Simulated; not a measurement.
## Field-gradient calculation, with input and output: ZnO

The run: field-gradient calculation of ZnO (4 atoms in the cell). Method and program: DFT, PBEsol, plane-wave PAW, default files, scalar-relativistic, frozen cores, no spin polarisation.

It belongs to a series of runs on one base structure; here: functional PBEsol at the relaxed positions.

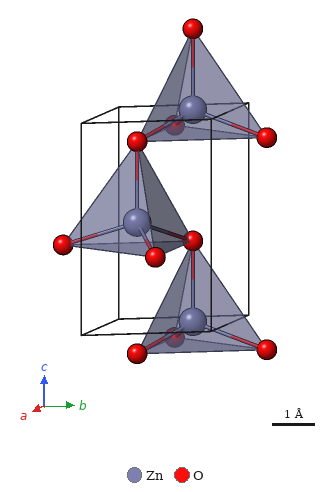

The structure (polyhedral view of the cell of the calculation, seen slightly off an axis; polyhedra are completed across the faces of the cell).

### Input
```yaml
crystal:
  lattice:
    - [3.2494, 0.0, 0.0]
    - [-1.6247, 2.8140629471, 0.0]
    - [0.0, 0.0, 5.2038]
  atoms:
    - { symbol: Zn, position: [0.3333333333, 0.6666666667, 0.0004799578] }
    - { symbol: Zn, position: [0.6666666667, 0.3333333333, 0.5004799578] }
    - { symbol: O, position: [0.3333333333, 0.6666666667, 0.3816200422] }
    - { symbol: O, position: [0.6666666667, 0.3333333333, 0.8816200422] }
kpoints:
  mp_grid: { grid: [11, 11, 6] }
scf:
  occupations: { method: fermi_dirac, width: 0.02 }
hamiltonian:
  xc: pbesol
  pseudopotentials: { kind: paw, frozen_core: stored }
output:
  forces: true
  stress: true
  populations: true
  efg: { quadrupole_moments_barn: { Zn: 0.122, O: -0.02558 } }
```

Command:
```bash
dft run input.yaml --threads 1 --pin off --max-ram 3072MiB --backend cpu --events-out ev --progress --plain --runs-dir out
```

### What the program printed
```
Warning: [file] the record states the generating functional pbe (its physics header spells it `PBE`), which answers neither for hamiltonian.xc's functional nor for the pbesol family's, and the run keeps its frozen core as the file was made (hamiltonian.pseudopotentials.frozen_core says where one is remade) — results may be inconsistent (PPs are generated against a specific XC)
Warning: [file] the record states the generating functional pbe (its physics header spells it `PBE`), which answers neither for hamiltonian.xc's functional nor for the pbesol family's, and the run keeps its frozen core as the file was made (hamiltonian.pseudopotentials.frozen_core says where one is remade) — results may be inconsistent (PPs are generated against a specific XC)
Engine: dft, x86_64-unknown-linux-gnu
Pseudopotentials: kind: paw
Pseudopotential: Zn, paw, valence charge 12, recommended cutoff 420 eV (normal), Zn.paw
Pseudopotential: O, paw, valence charge 6, recommended cutoff 420 eV (normal), O.paw
Functional definition: PBEsol
  exchange = pbesol_x
  correlation = pbesol_c
Crystal: 4 atoms, lattice volume = 47.584 Å³
Basis set: ecut = 420 eV, 941 PW (Γ), exchange–correlation on 48×48×72 points (8 copies of the dense FFT grid, shifted against one another)
Bands: 22, of which v1, the nominal top of the filled ones, is band 18 counted from 1 (17 counted from 0)
Symmetry: 12 space group operations
Space group: P63mc (ITA 186), of the structure as read, at distance tolerance 3.6e-5 Å
k-points: 64 of 726 (time reversal used)
Non-local potential: Zn, projectors of the file, l = 0: 2, l = 1: 2, l = 2: 3, l = 3: 1
Non-local potential: O, projectors of the file, l = 0: 2, l = 1: 2, l = 2: 1
PAW form: soft (Blöchl's): semilocal exchange-correlation on the pseudo side does not see the compensation charge
PAW frozen core: Zn, as the file was generated: the input asks for it (`frozen_core: stored`)
PAW frozen core: O, as the file was generated: the input asks for it (`frozen_core: stored`)
PAW one-centre angular grid: Zn, 590 points (default); XC on 64 Gauss nodes
PAW one-centre angular grid: O, 110 points (default); XC on 64 Gauss nodes
Initial density: superposition of atomic densities (neutral atoms: chi_scale 0, normalization atom), corrected by the library's trained network
Initial wavefunctions: pseudopotential atomic-orbital guess
Functional: x = pbesol(κ = 0.804, μ = 0.12345679012345678), c = pbesol(β = 0.046)
SCF iter   1: F=—  HF=-7684.280038 eV  |F-HF|=—  |Δ(HF+E_count)|=         —  Δρ=1.68e-2  dr2=1.03e-1  ethr=1.77e-3  ⟨swp⟩=6.0  Hψ=6361  notcnv=0
preconditioner: auto → Resta (q_TF=auto, 2.604 Å⁻¹)  ε∞=7.7  [insulator: Δε(μ)=0.535 eV  Ē_g=12.507 eV  σ=0.020 eV  W_gap=1.00  n_scr=22 (ndim 8)  ℏωp=32.3 eV  f_vac=0.036  D(μ)=0.00/eV (n_scr^D=0)  ε∞_Penn≈7.7]
SCF iter   2: F=—  HF=-7684.251588 eV  |F-HF|=—  |Δ(HF+E_count)|=   2.85e-2  Δρ=1.81e-3  dr2=8.31e-4  ethr=2.85e-4  ⟨swp⟩=2.8  Hψ=3286  notcnv=0
SCF iter   3: F=—  HF=-7684.251463 eV  |F-HF|=—  |Δ(HF+E_count)|=   1.25e-4  Δρ=1.29e-3  dr2=5.90e-4  ethr=2.31e-6  ⟨swp⟩=2.0  Hψ=2433  notcnv=0
SCF iter   4: F=—  HF=-7684.251553 eV  |F-HF|=—  |Δ(HF+E_count)|=   9.02e-5  Δρ=7.91e-4  dr2=2.90e-4  ethr=1.64e-6  ⟨swp⟩=2.0  Hψ=2453  notcnv=0
SCF iter   5: F=—  HF=-7684.251453 eV  |F-HF|=—  |Δ(HF+E_count)|=   1.00e-4  Δρ=2.69e-4  dr2=3.19e-5  ethr=8.05e-7  ⟨swp⟩=2.1  Hψ=2376  notcnv=0
SCF iter   6: F=—  HF=-7684.251444 eV  |F-HF|=—  |Δ(HF+E_count)|=   8.61e-6  Δρ=3.30e-5  dr2=6.23e-7  ethr=8.87e-8  ⟨swp⟩=2.0  Hψ=2432  notcnv=0
SCF iter   7: F=-7684.251444 eV  HF=-7684.251444 eV  |F-HF|=6.78e-8  |Δ(HF+E_count)|=   5.09e-7  Δρ=1.04e-5  dr2=5.55e-8  ethr=2.78e-10  ⟨swp⟩=5.4  Hψ=6452  notcnv=0
SCF 1 converged in 7 iterations: F = -7684.251444 eV  dr2 = 5.55e-8
  greatest PAW one-centre occupation: 0.987 electrons in one spin orbital (limit 2), on the Zn atom at site 1 (counted from 0), in its partial waves of l = 2
SCF converged after 7 iterations
Free energy (F): -7684.251444 eV
Harris-Foulkes:  -7684.251444 eV  (|F-HF|=6.78e-8)
Internal energy: -7684.251444 eV  (E = F + TS)
E sigma→0 (E₀):  -7684.251444 eV
Fermi energy:    7.434658 eV
--- Per-component energies (eV) ---
  E_band       = 60.113306
  E_kinetic    = 610.294561
  E_local      = -3994.101664  (includes V_loc(G=0)·N_el)
  E_nonlocal   = 1333.152963
  E_hartree    = 1638.904949
  E_xc         = -414.881312
  E_vxc        = -289.357091  (∫ρ·V_xc dr)
  E_paw        = -3894.699483  (= ΣΔE_a)
  E_vpaw       = -877.699646  (= ΣTr[D̂ρ^β])
  E_aug_tail   = 0.004208  (compensation charges beyond the density's cutoff)
  E_ewald      = -2962.925666
  E_smearing   = -0.000000  (= −TS)
  E_closure    = 0.000000  (closes the sum)
  Σ components = -7684.251444   (vs F -7684.251444, Δ=0.00e0)
--- Forces (eV/Å), atoms counted from 1 ---
  atom   1  Zn     0.00000000     0.00000000     0.00464335
  atom   2  Zn     0.00000000    -0.00000000     0.00464335
  atom   3  O      0.00000000     0.00000000    -0.00464036
  atom   4  O      0.00000000     0.00000000    -0.00464036
  max |Σ_I F_I| component: 5.98e-6 eV/Å
--- Stress (GPa, compression-positive) ---
       -1.639453       0.000000      -0.000000
        0.000000      -1.639453       0.000000
       -0.000000       0.000000      -0.830331
  P = ⅓ Tr σ = -1.3697 GPa (-13.697 kbar)
--- PAW observables at the nuclei: V_zz in 10²¹ V/m², potentials from the cell's mean, atoms counted from 1 ---
  atom   1  Zn V_zz =    +0.526686   η = 0.0000   by run symmetry: allowed   C_q = +1.5537 MHz
            electrostatic potential = -3944.664260 V   contact ρ = none
  atom   2  Zn V_zz =    +0.526686   η = 0.0000   by run symmetry: allowed   C_q = +1.5537 MHz
            electrostatic potential = -3944.664260 V   contact ρ = none
  atom   3  O  V_zz =    -0.291254   η = 0.0000   by run symmetry: allowed   C_q = +0.1801 MHz
            electrostatic potential = -623.192065 V   contact ρ = none
  atom   4  O  V_zz =    -0.291254   η = 0.0000   by run symmetry: allowed   C_q = +0.1801 MHz
            electrostatic potential = -623.192065 V   contact ρ = none
--- Band table (eV; the first three rows and the last of 64) ---
  k-point 0: bands = ["-10.9513", "-10.1982", "1.3543", "1.3543", "1.3988", "1.4271", "1.5417", "1.5417", "2.5524", "2.5524", "2.7692", "2.7692", "3.0484", "6.2766", "6.2766", "6.9882", "7.0779", "7.0779", "7.7722", "12.1812", "15.2106", "19.8150"]
  k-point 1: bands = ["-10.9035", "-10.2515", "1.2892", "1.3603", "1.3603", "1.3716", "1.5220", "1.5220", "2.5725", "2.5725", "2.7610", "2.7610", "3.3544", "6.3312", "6.3312", "6.4154", "7.0249", "7.0249", "8.4378", "11.9544", "15.4129", "19.8168"]
  k-point 2: bands = ["-10.7712", "-10.3949", "1.1528", "1.2459", "1.3819", "1.3819", "1.4744", "1.4744", "2.6237", "2.6237", "2.7333", "2.7333", "4.0365", "5.6300", "6.4803", "6.4803", "6.8812", "6.8812", "9.4427", "11.3361", "16.0209", "18.4807"]
  k-point 63: bands = ["-10.0703", "-10.0703", "1.2630", "1.2630", "1.5991", "1.5991", "2.0785", "2.0785", "2.5874", "2.5874", "3.0629", "3.0629", "3.3675", "3.3675", "4.4370", "4.4370", "5.8415", "5.8415", "14.4031", "14.4031", "15.3836", "15.3836"]
--- Löwdin populations: 4 sites ---
  site symbol       q [e]
     0     Zn     10.5818
     1     Zn     10.5818
     2      O      7.2378
     3      O      7.2378
  spilling = 0.010024 (of n_electrons = 36.000000)
```

### Results in brief

- outcome: converged
- space group (tolerance 0.01 Å): P6₃mc (186)
- electrons treated: 36
- free energy: −7684.2514 eV
- Fermi energy: 7.435 eV
- pressure: −1.37 GPa
- field gradient V_zz (10²¹ V/m²): Zn 0.53, Zn 0.53, O −0.29, O −0.29
- largest force (length of the vector), held atoms and coordinates included: 0.005 eV/Å
- hardware: 1 thread of Intel Xeon @ 2.50GHz (Skylake/Cascade Lake), 189 GiB of memory available, shared host
- wall time: 17 s
- peak memory: 0.39 GiB

### Notes

The program warns: the PAW datasets were made with another functional.
